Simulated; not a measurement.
# TiSiH₂ (quintet): B3LYP, r2SCANh over a scan of the distance Ti1–Si2, def2-SVP

Aim: run TiSiH₂ (quintet) with these functionals over a scan of the distance Ti1–Si2, and hold them against the top wave-function level at the same points.

Computed with an electronic-structure code, Gaussian basis. Level: def2-SVP, all electrons in the functionals.

The runs, in order: B3LYP, r2SCANh, at 2.040 Å; 2.251 Å; 2.493 Å; 2.708 Å; 3.046 Å; 3.417 Å; 4.070 Å; 4.717 Å; 5.599 Å; 6.886 Å; 8.593 Å.

12 further runs of the same task are left out: 1 for a mislabelled method, 10 that didn't finish, 1 set aside as unsound or not needed.

## Step 1: What is computed

The geometry derives from a PBE0/def2-TZVP stationary point (not a proven minimum). One bond is set to the value named and the two fragments are kept rigid.

4 atoms, charge 0, spin multiplicity 5.

Atoms are counted from 1 here; the program's logs count them from 0.

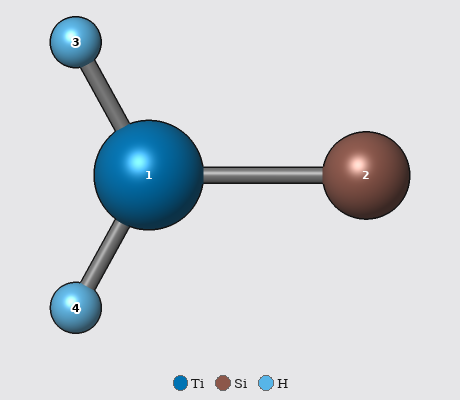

The structure; colours as in the key; atoms are numbered from 1 in the order of the file.

No dispersion term is added. B3LYP takes the VWN-RPA correlation.

The geometry shown and the zero of energy belong to the point 2.493 Å. The yardstick, UCCSD(T), and other wave-function levels (R restricted, U unrestricted, valence and pair active spaces) come from earlier runs.

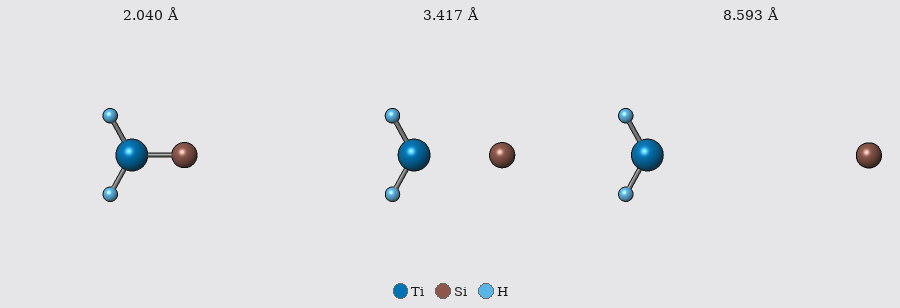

Three points of the scan; sticks are drawn by distance.

## Step 2: B3LYP, 2.040 Å

in.yaml

```yaml
crystal:
  periodic: [false, false, false]
  atoms:
    - {symbol: Ti, position_ang: [0.000000, 0.000000, 0.713189]}
    - {symbol: Si, position_ang: [0.000000, 0.000000, -1.326811]}
    - {symbol: H, position_ang: [0.000000, 1.527869, 1.550672]}
    - {symbol: H, position_ang: [0.000000, -1.527869, 1.550672]}
basis:
  gaussian: {orbitals: def2-SVP}
magnetization: {spin_polarized: true, initial_magnetization: 4}
hamiltonian: {xc: {name: B3LYP}}
```

Command:

```console
dft run in.yaml --threads 1 --pin off --events-out ev --progress --plain --max-ram 2393MiB
```

The program printed:

```text
Functional definition: B3LYP
  name "B3LYP"
  cite "Stephens, Devlin, Chabalowski & Frisch, J. Phys. Chem. 98, 11623 (1994) doi:10.1021/j100096a001"
  cite "Becke, Phys. Rev. A 38, 3098 (1988) doi:10.1103/PhysRevA.38.3098"
  cite "Lee, Yang & Parr, Phys. Rev. B 37, 785 (1988) doi:10.1103/PhysRevB.37.785"
  cite "Vosko, Wilk & Nusair, Can. J. Phys. 58, 1200 (1980) doi:10.1139/p80-159"
  parameter a0 = 0.2
  parameter ax = 0.72
  parameter ac = 0.81
  exchange = (1 - a0 - ax)*slater_x + ax*b88_x + a0*exact_x
  correlation = (1 - ac)*vwn_rpa_c + ac*lyp_c
622 factors; integrals over basis functions are off by at most 1.1e-3 eV
mean field evaluation 1: about -31003.6220 eV, gradient 4.0e1 eV
mean field evaluation 2: about -30927.8653 eV, gradient 8.5e1 eV
mean field evaluation 4: about -31013.4252 eV, gradient 9.5e0 eV
mean field evaluation 8: about -31014.1659 eV, gradient 5.0e-1 eV
mean field evaluation 16: about -31014.1742 eV, gradient 1.2e-3 eV
mean field evaluation 32: about -31014.5239 eV, gradient 3.0e-5 eV
mean field -31014.52392012 eV, -1139.7627316649 hartree, gradient 4.7e-6 eV, S^2 6.016794; 3 other end points of the search recorded, 0 dependent functions left out
reference -31014.52415893 eV, -1139.7627404411 hartree; 21, 17 occupied and 38, 42 virtual orbitals, 622 factors
Total energy: -31014.52415893 eV, -1139.7627404411 hartree
```

It took 4.8 s on 1 thread of Intel Xeon 6975P-C, shared host.

From the report: ⟨S²⟩ of the determinant 6.017 (pure quintet: 6.00).

## Step 3: B3LYP, 2.251 Å

in.yaml

```yaml
crystal:
  periodic: [false, false, false]
  atoms:
    - {symbol: Ti, position_ang: [0.000000, 0.000000, 0.789194]}
    - {symbol: Si, position_ang: [0.000000, 0.000000, -1.461806]}
    - {symbol: H, position_ang: [0.000000, 1.527869, 1.626677]}
    - {symbol: H, position_ang: [0.000000, -1.527869, 1.626677]}
basis:
  gaussian: {orbitals: def2-SVP}
magnetization: {spin_polarized: true, initial_magnetization: 4}
hamiltonian: {xc: {name: B3LYP}}
```

Launched as before.

The program printed, shortened:

```text
Functional definition: B3LYP
  name "B3LYP"
  cite "Stephens, Devlin, Chabalowski & Frisch, J. Phys. Chem. 98, 11623 (1994) doi:10.1021/j100096a001"
  cite "Becke, Phys. Rev. A 38, 3098 (1988) doi:10.1103/PhysRevA.38.3098"
  cite "Lee, Yang & Parr, Phys. Rev. B 37, 785 (1988) doi:10.1103/PhysRevB.37.785"
  cite "Vosko, Wilk & Nusair, Can. J. Phys. 58, 1200 (1980) doi:10.1139/p80-159"
[...]
622 factors; integrals over basis functions are off by at most 1.1e-3 eV
[...]
mean field -31015.56345405 eV, -1139.8009338324 hartree, gradient 7.2e-6 eV, S^2 6.018196; 3 other end points of the search recorded, 0 dependent functions left out
reference -31015.56370543 eV, -1139.8009430704 hartree; 21, 17 occupied and 38, 42 virtual orbitals, 622 factors
Total energy: -31015.56370543 eV, -1139.8009430704 hartree
```

It took 5.5 s on 1 thread of Intel Xeon 6975P-C, shared host.

From the report: ⟨S²⟩ of the determinant 6.018 (pure quintet: 6.00).

## Step 4: B3LYP, 2.493 Å

in.yaml

```yaml
crystal:
  periodic: [false, false, false]
  atoms:
    - {symbol: Ti, position_ang: [0.000000, 0.000000, 0.876466]}
    - {symbol: Si, position_ang: [0.000000, 0.000000, -1.616810]}
    - {symbol: H, position_ang: [0.000000, 1.527869, 1.713949]}
    - {symbol: H, position_ang: [0.000000, -1.527869, 1.713949]}
basis:
  gaussian: {orbitals: def2-SVP}
magnetization: {spin_polarized: true, initial_magnetization: 4}
hamiltonian: {xc: {name: B3LYP}}
```

Launched as before.

The program printed, shortened:

```text
Functional definition: B3LYP
  name "B3LYP"
  cite "Stephens, Devlin, Chabalowski & Frisch, J. Phys. Chem. 98, 11623 (1994) doi:10.1021/j100096a001"
  cite "Becke, Phys. Rev. A 38, 3098 (1988) doi:10.1103/PhysRevA.38.3098"
  cite "Lee, Yang & Parr, Phys. Rev. B 37, 785 (1988) doi:10.1103/PhysRevB.37.785"
  cite "Vosko, Wilk & Nusair, Can. J. Phys. 58, 1200 (1980) doi:10.1139/p80-159"
[...]
622 factors; integrals over basis functions are off by at most 1.0e-3 eV
[...]
mean field -31015.87464349 eV, -1139.8123698334 hartree, gradient 3.5e-6 eV, S^2 6.019836; 5 other end points of the search recorded, 0 dependent functions left out
reference -31015.87490142 eV, -1139.8123793119 hartree; 21, 17 occupied and 38, 42 virtual orbitals, 622 factors
Total energy: -31015.87490142 eV, -1139.8123793119 hartree
```

Run time: 5.5 s. Hardware: 1 thread of Intel Xeon 6975P-C, shared host.

From the report: ⟨S²⟩ of the determinant 6.020 (pure quintet: 6.00).

## Step 5: B3LYP, 2.708 Å

in.yaml

```yaml
crystal:
  periodic: [false, false, false]
  atoms:
    - {symbol: Ti, position_ang: [0.000000, 0.000000, 0.953813]}
    - {symbol: Si, position_ang: [0.000000, 0.000000, -1.754187]}
    - {symbol: H, position_ang: [0.000000, 1.527869, 1.791296]}
    - {symbol: H, position_ang: [0.000000, -1.527869, 1.791296]}
basis:
  gaussian: {orbitals: def2-SVP}
magnetization: {spin_polarized: true, initial_magnetization: 4}
hamiltonian: {xc: {name: B3LYP}}
```

Same command.

The program printed, shortened:

```text
Functional definition: B3LYP
  name "B3LYP"
  cite "Stephens, Devlin, Chabalowski & Frisch, J. Phys. Chem. 98, 11623 (1994) doi:10.1021/j100096a001"
  cite "Becke, Phys. Rev. A 38, 3098 (1988) doi:10.1103/PhysRevA.38.3098"
  cite "Lee, Yang & Parr, Phys. Rev. B 37, 785 (1988) doi:10.1103/PhysRevB.37.785"
  cite "Vosko, Wilk & Nusair, Can. J. Phys. 58, 1200 (1980) doi:10.1139/p80-159"
[...]
622 factors; integrals over basis functions are off by at most 1.0e-3 eV
[...]
mean field -31015.76438511 eV, -1139.8083179125 hartree, gradient 7.1e-7 eV, S^2 6.021320; 5 other end points of the search recorded, 0 dependent functions left out
reference -31015.76464512 eV, -1139.8083274679 hartree; 21, 17 occupied and 38, 42 virtual orbitals, 622 factors
Total energy: -31015.76464512 eV, -1139.8083274679 hartree
```

It took 5.5 s on 1 thread of Intel Xeon 6975P-C, shared host.

From the report: ⟨S²⟩ of the determinant 6.021 (pure quintet: 6.00).

From 2.493 Å: +10.6 kJ/mol.

## Step 6: B3LYP, 3.046 Å

in.yaml

```yaml
crystal:
  periodic: [false, false, false]
  atoms:
    - {symbol: Ti, position_ang: [0.000000, 0.000000, 1.075566]}
    - {symbol: Si, position_ang: [0.000000, 0.000000, -1.970434]}
    - {symbol: H, position_ang: [0.000000, 1.527869, 1.913049]}
    - {symbol: H, position_ang: [0.000000, -1.527869, 1.913049]}
basis:
  gaussian: {orbitals: def2-SVP}
magnetization: {spin_polarized: true, initial_magnetization: 4}
hamiltonian: {xc: {name: B3LYP}}
```

The command is unchanged.

The program printed, shortened:

```text
Functional definition: B3LYP
  name "B3LYP"
  cite "Stephens, Devlin, Chabalowski & Frisch, J. Phys. Chem. 98, 11623 (1994) doi:10.1021/j100096a001"
  cite "Becke, Phys. Rev. A 38, 3098 (1988) doi:10.1103/PhysRevA.38.3098"
  cite "Lee, Yang & Parr, Phys. Rev. B 37, 785 (1988) doi:10.1103/PhysRevB.37.785"
  cite "Vosko, Wilk & Nusair, Can. J. Phys. 58, 1200 (1980) doi:10.1139/p80-159"
[...]
622 factors; integrals over basis functions are off by at most 1.0e-3 eV
[...]
mean field -31015.32706768 eV, -1139.7922467936 hartree, gradient 5.8e-6 eV, S^2 6.023234; 6 other end points of the search recorded, 0 dependent functions left out
reference -31015.32732697 eV, -1139.7922563223 hartree; 21, 17 occupied and 38, 42 virtual orbitals, 622 factors
Total energy: -31015.32732697 eV, -1139.7922563223 hartree
```

Wall time 6.5 s (1 thread of Intel Xeon 6975P-C, shared host).

From the report: ⟨S²⟩ of the determinant 6.023 (pure quintet: 6.00).

From 2.493 Å: +52.8 kJ/mol.

## Step 7: B3LYP, 3.417 Å

in.yaml

```yaml
crystal:
  periodic: [false, false, false]
  atoms:
    - {symbol: Ti, position_ang: [0.000000, 0.000000, 1.209207]}
    - {symbol: Si, position_ang: [0.000000, 0.000000, -2.207793]}
    - {symbol: H, position_ang: [0.000000, 1.527869, 2.046690]}
    - {symbol: H, position_ang: [0.000000, -1.527869, 2.046690]}
basis:
  gaussian: {orbitals: def2-SVP}
magnetization: {spin_polarized: true, initial_magnetization: 4}
hamiltonian: {xc: {name: B3LYP}}
```

Launched as before.

The program printed, shortened:

```text
Functional definition: B3LYP
  name "B3LYP"
  cite "Stephens, Devlin, Chabalowski & Frisch, J. Phys. Chem. 98, 11623 (1994) doi:10.1021/j100096a001"
  cite "Becke, Phys. Rev. A 38, 3098 (1988) doi:10.1103/PhysRevA.38.3098"
  cite "Lee, Yang & Parr, Phys. Rev. B 37, 785 (1988) doi:10.1103/PhysRevB.37.785"
  cite "Vosko, Wilk & Nusair, Can. J. Phys. 58, 1200 (1980) doi:10.1139/p80-159"
[...]
622 factors; integrals over basis functions are off by at most 1.0e-3 eV
[...]
mean field -31014.82667903 eV, -1139.7738578496 hartree, gradient 1.1e-6 eV, S^2 6.024706; 20 other end points of the search recorded, 0 dependent functions left out
reference -31014.82693445 eV, -1139.7738672362 hartree; 21, 17 occupied and 38, 42 virtual orbitals, 622 factors
Total energy: -31014.82693445 eV, -1139.7738672362 hartree
```

It took 30 s on 1 thread of Intel Xeon 6975P-C, shared host.

From the report: ⟨S²⟩ of the determinant 6.025 (pure quintet: 6.00).

From 2.493 Å: +101.1 kJ/mol.

## Step 8: B3LYP, 4.070 Å

in.yaml

```yaml
crystal:
  periodic: [false, false, false]
  atoms:
    - {symbol: Ti, position_ang: [0.000000, 0.000000, 1.444428]}
    - {symbol: Si, position_ang: [0.000000, 0.000000, -2.625572]}
    - {symbol: H, position_ang: [0.000000, 1.527869, 2.281911]}
    - {symbol: H, position_ang: [0.000000, -1.527869, 2.281911]}
basis:
  gaussian: {orbitals: def2-SVP}
magnetization: {spin_polarized: true, initial_magnetization: 4}
hamiltonian: {xc: {name: B3LYP}}
```

The command is unchanged.

The program printed, shortened:

```text
Functional definition: B3LYP
  name "B3LYP"
  cite "Stephens, Devlin, Chabalowski & Frisch, J. Phys. Chem. 98, 11623 (1994) doi:10.1021/j100096a001"
  cite "Becke, Phys. Rev. A 38, 3098 (1988) doi:10.1103/PhysRevA.38.3098"
  cite "Lee, Yang & Parr, Phys. Rev. B 37, 785 (1988) doi:10.1103/PhysRevB.37.785"
  cite "Vosko, Wilk & Nusair, Can. J. Phys. 58, 1200 (1980) doi:10.1139/p80-159"
[...]
624 factors; integrals over basis functions are off by at most 1.0e-3 eV
[...]
mean field -31014.36192638 eV, -1139.7567785048 hartree, gradient 6.8e-6 eV, S^2 6.021417; 17 other end points of the search recorded, 0 dependent functions left out
reference -31014.36219166 eV, -1139.7567882537 hartree; 21, 17 occupied and 38, 42 virtual orbitals, 624 factors
Total energy: -31014.36219166 eV, -1139.7567882537 hartree
```

It took 34 s on 1 thread of Intel Xeon 6975P-C, shared host.

From the report: ⟨S²⟩ of the determinant 6.021 (pure quintet: 6.00).

From 2.493 Å: +146.0 kJ/mol.

## Step 9: B3LYP, 4.717 Å

in.yaml

```yaml
crystal:
  periodic: [false, false, false]
  atoms:
    - {symbol: Ti, position_ang: [0.000000, 0.000000, 1.677488]}
    - {symbol: Si, position_ang: [0.000000, 0.000000, -3.039512]}
    - {symbol: H, position_ang: [0.000000, 1.527869, 2.514971]}
    - {symbol: H, position_ang: [0.000000, -1.527869, 2.514971]}
basis:
  gaussian: {orbitals: def2-SVP}
magnetization: {spin_polarized: true, initial_magnetization: 4}
hamiltonian: {xc: {name: B3LYP}}
```

Same command.

The program printed, shortened:

```text
Functional definition: B3LYP
  name "B3LYP"
  cite "Stephens, Devlin, Chabalowski & Frisch, J. Phys. Chem. 98, 11623 (1994) doi:10.1021/j100096a001"
  cite "Becke, Phys. Rev. A 38, 3098 (1988) doi:10.1103/PhysRevA.38.3098"
  cite "Lee, Yang & Parr, Phys. Rev. B 37, 785 (1988) doi:10.1103/PhysRevB.37.785"
  cite "Vosko, Wilk & Nusair, Can. J. Phys. 58, 1200 (1980) doi:10.1139/p80-159"
[...]
624 factors; integrals over basis functions are off by at most 1.0e-3 eV
[...]
mean field -31014.22380986 eV, -1139.7517028164 hartree, gradient 1.5e-6 eV, S^2 6.018244; 34 other end points of the search recorded, 0 dependent functions left out
reference -31014.22409221 eV, -1139.7517131927 hartree; 21, 17 occupied and 38, 42 virtual orbitals, 624 factors
Total energy: -31014.22409221 eV, -1139.7517131927 hartree
```

It took 95 s on 1 thread of Intel Xeon 6975P-C, shared host.

From the report: ⟨S²⟩ of the determinant 6.018 (pure quintet: 6.00).

From 2.493 Å: +159.3 kJ/mol.

## Step 10: B3LYP, 5.599 Å

in.yaml

```yaml
crystal:
  periodic: [false, false, false]
  atoms:
    - {symbol: Ti, position_ang: [0.000000, 0.000000, 0.981009]}
    - {symbol: Si, position_ang: [0.000000, 0.000000, -4.617992]}
    - {symbol: H, position_ang: [0.000000, 1.527869, 1.818492]}
    - {symbol: H, position_ang: [0.000000, -1.527869, 1.818492]}
basis:
  gaussian: {orbitals: def2-SVP}
magnetization: {spin_polarized: true, initial_magnetization: 4}
hamiltonian: {xc: {name: B3LYP}}
```

Launched as before.

The program printed, shortened:

```text
Functional definition: B3LYP
  name "B3LYP"
  cite "Stephens, Devlin, Chabalowski & Frisch, J. Phys. Chem. 98, 11623 (1994) doi:10.1021/j100096a001"
  cite "Becke, Phys. Rev. A 38, 3098 (1988) doi:10.1103/PhysRevA.38.3098"
  cite "Lee, Yang & Parr, Phys. Rev. B 37, 785 (1988) doi:10.1103/PhysRevB.37.785"
  cite "Vosko, Wilk & Nusair, Can. J. Phys. 58, 1200 (1980) doi:10.1139/p80-159"
[...]
624 factors; integrals over basis functions are off by at most 1.0e-3 eV
[...]
mean field -31014.19595715 eV, -1139.7506792483 hartree, gradient 5.2e-6 eV, S^2 6.017912; 13 other end points of the search recorded, 0 dependent functions left out
reference -31014.19625915 eV, -1139.7506903467 hartree; 21, 17 occupied and 38, 42 virtual orbitals, 624 factors
Total energy: -31014.19625915 eV, -1139.7506903467 hartree
```

Wall time 29 s (1 thread of Intel Xeon 6975P-C, shared host).

From the report: ⟨S²⟩ of the determinant 6.018 (pure quintet: 6.00).

From 2.493 Å: +162.0 kJ/mol.

## Step 11: B3LYP, 6.886 Å

in.yaml

```yaml
crystal:
  periodic: [false, false, false]
  atoms:
    - {symbol: Ti, position_ang: [0.000000, 0.000000, 1.302759]}
    - {symbol: Si, position_ang: [0.000000, 0.000000, -5.583242]}
    - {symbol: H, position_ang: [0.000000, 1.527869, 2.140242]}
    - {symbol: H, position_ang: [0.000000, -1.527869, 2.140242]}
basis:
  gaussian: {orbitals: def2-SVP}
magnetization: {spin_polarized: true, initial_magnetization: 4}
hamiltonian: {xc: {name: B3LYP}}
```

The command is unchanged.

The program printed, shortened:

```text
Functional definition: B3LYP
  name "B3LYP"
  cite "Stephens, Devlin, Chabalowski & Frisch, J. Phys. Chem. 98, 11623 (1994) doi:10.1021/j100096a001"
  cite "Becke, Phys. Rev. A 38, 3098 (1988) doi:10.1103/PhysRevA.38.3098"
  cite "Lee, Yang & Parr, Phys. Rev. B 37, 785 (1988) doi:10.1103/PhysRevB.37.785"
  cite "Vosko, Wilk & Nusair, Can. J. Phys. 58, 1200 (1980) doi:10.1139/p80-159"
[...]
624 factors; integrals over basis functions are off by at most 1.0e-3 eV
[...]
mean field -31014.18494074 eV, -1139.7502744028 hartree, gradient 3.2e-6 eV, S^2 6.018198; 12 other end points of the search recorded, 0 dependent functions left out
reference -31014.18526268 eV, -1139.7502862335 hartree; 21, 17 occupied and 38, 42 virtual orbitals, 624 factors
Total energy: -31014.18526268 eV, -1139.7502862335 hartree
```

Wall time 23 s (1 thread of Intel Xeon 6975P-C, shared host).

From the report: ⟨S²⟩ of the determinant 6.018 (pure quintet: 6.00).

From 2.493 Å: +163.0 kJ/mol.

## Step 12: B3LYP, 8.593 Å

in.yaml

```yaml
crystal:
  periodic: [false, false, false]
  atoms:
    - {symbol: Ti, position_ang: [0.000000, 0.000000, 1.729508]}
    - {symbol: Si, position_ang: [0.000000, 0.000000, -6.863492]}
    - {symbol: H, position_ang: [0.000000, 1.527869, 2.566992]}
    - {symbol: H, position_ang: [0.000000, -1.527869, 2.566992]}
basis:
  gaussian: {orbitals: def2-SVP}
magnetization: {spin_polarized: true, initial_magnetization: 4}
hamiltonian: {xc: {name: B3LYP}}
```

Same command.

The program printed, shortened:

```text
Functional definition: B3LYP
  name "B3LYP"
  cite "Stephens, Devlin, Chabalowski & Frisch, J. Phys. Chem. 98, 11623 (1994) doi:10.1021/j100096a001"
  cite "Becke, Phys. Rev. A 38, 3098 (1988) doi:10.1103/PhysRevA.38.3098"
  cite "Lee, Yang & Parr, Phys. Rev. B 37, 785 (1988) doi:10.1103/PhysRevB.37.785"
  cite "Vosko, Wilk & Nusair, Can. J. Phys. 58, 1200 (1980) doi:10.1139/p80-159"
[...]
624 factors; integrals over basis functions are off by at most 1.0e-3 eV
[...]
mean field -31014.17985877 eV, -1139.7500876437 hartree, gradient 2.0e-6 eV, S^2 6.018266; 12 other end points of the search recorded, 0 dependent functions left out
reference -31014.18020541 eV, -1139.7501003823 hartree; 21, 17 occupied and 38, 42 virtual orbitals, 624 factors
Total energy: -31014.18020541 eV, -1139.7501003823 hartree
```

Run time: 25 s. Hardware: 1 thread of Intel Xeon 6975P-C, shared host.

From the report: ⟨S²⟩ of the determinant 6.018 (pure quintet: 6.00).

From 2.493 Å: +163.5 kJ/mol.

## Step 13: r2SCANh, 2.040 Å

in.yaml

```yaml
crystal:
  periodic: [false, false, false]
  atoms:
    - {symbol: Ti, position_ang: [0.000000, 0.000000, 0.713189]}
    - {symbol: Si, position_ang: [0.000000, 0.000000, -1.326811]}
    - {symbol: H, position_ang: [0.000000, 1.527869, 1.550672]}
    - {symbol: H, position_ang: [0.000000, -1.527869, 1.550672]}
basis:
  gaussian: {orbitals: def2-SVP}
magnetization: {spin_polarized: true, initial_magnetization: 4}
hamiltonian: {xc: {name: r2SCANh}}
```

Launched as before.

The program printed, shortened:

```text
Functional definition: r2SCANh
  name "r2SCANh"
  cite "Bursch, Neugebauer, Ehlert & Grimme, J. Chem. Phys. 156, 134105 (2022) doi:10.1063/5.0086040"
  cite "Furness, Kaplan, Ning, Perdew & Sun, J. Phys. Chem. Lett. 11, 8208 (2020) doi:10.1021/acs.jpclett.0c02405"
  cite "Furness, Kaplan, Ning, Perdew & Sun, J. Phys. Chem. Lett. 11, 9248 (2020) doi:10.1021/acs.jpclett.0c03077"
  parent r2scan
[...]
622 factors; integrals over basis functions are off by at most 1.1e-3 eV
[...]
mean field -31011.73892345 eV, -1139.6603849253 hartree, gradient 1.4e-5 eV, S^2 6.028270; 3 other end points of the search recorded, 0 dependent functions left out
reference -31011.73893846 eV, -1139.6603854766 hartree; 21, 17 occupied and 38, 42 virtual orbitals, 622 factors
Total energy: -31011.73893846 eV, -1139.6603854766 hartree
```

It took 8.5 s on 1 thread of Intel Xeon 6975P-C, shared host.

From the report: ⟨S²⟩ of the determinant 6.028 (pure quintet: 6.00).

## Step 14: r2SCANh, 2.251 Å

in.yaml

```yaml
crystal:
  periodic: [false, false, false]
  atoms:
    - {symbol: Ti, position_ang: [0.000000, 0.000000, 0.789194]}
    - {symbol: Si, position_ang: [0.000000, 0.000000, -1.461806]}
    - {symbol: H, position_ang: [0.000000, 1.527869, 1.626677]}
    - {symbol: H, position_ang: [0.000000, -1.527869, 1.626677]}
basis:
  gaussian: {orbitals: def2-SVP}
magnetization: {spin_polarized: true, initial_magnetization: 4}
hamiltonian: {xc: {name: r2SCANh}}
```

Same command.

The program printed, shortened:

```text
Functional definition: r2SCANh
  name "r2SCANh"
  cite "Bursch, Neugebauer, Ehlert & Grimme, J. Chem. Phys. 156, 134105 (2022) doi:10.1063/5.0086040"
  cite "Furness, Kaplan, Ning, Perdew & Sun, J. Phys. Chem. Lett. 11, 8208 (2020) doi:10.1021/acs.jpclett.0c02405"
  cite "Furness, Kaplan, Ning, Perdew & Sun, J. Phys. Chem. Lett. 11, 9248 (2020) doi:10.1021/acs.jpclett.0c03077"
  parent r2scan
[...]
622 factors; integrals over basis functions are off by at most 1.1e-3 eV
[...]
mean field -31012.77717710 eV, -1139.6985400431 hartree, gradient 2.2e-6 eV, S^2 6.029994; 3 other end points of the search recorded, 0 dependent functions left out
reference -31012.77719444 eV, -1139.6985406802 hartree; 21, 17 occupied and 38, 42 virtual orbitals, 622 factors
Total energy: -31012.77719444 eV, -1139.6985406802 hartree
```

Wall time 9 s (1 thread of Intel Xeon 6975P-C, shared host).

From the report: ⟨S²⟩ of the determinant 6.030 (pure quintet: 6.00).

[end of part 1 of 2]
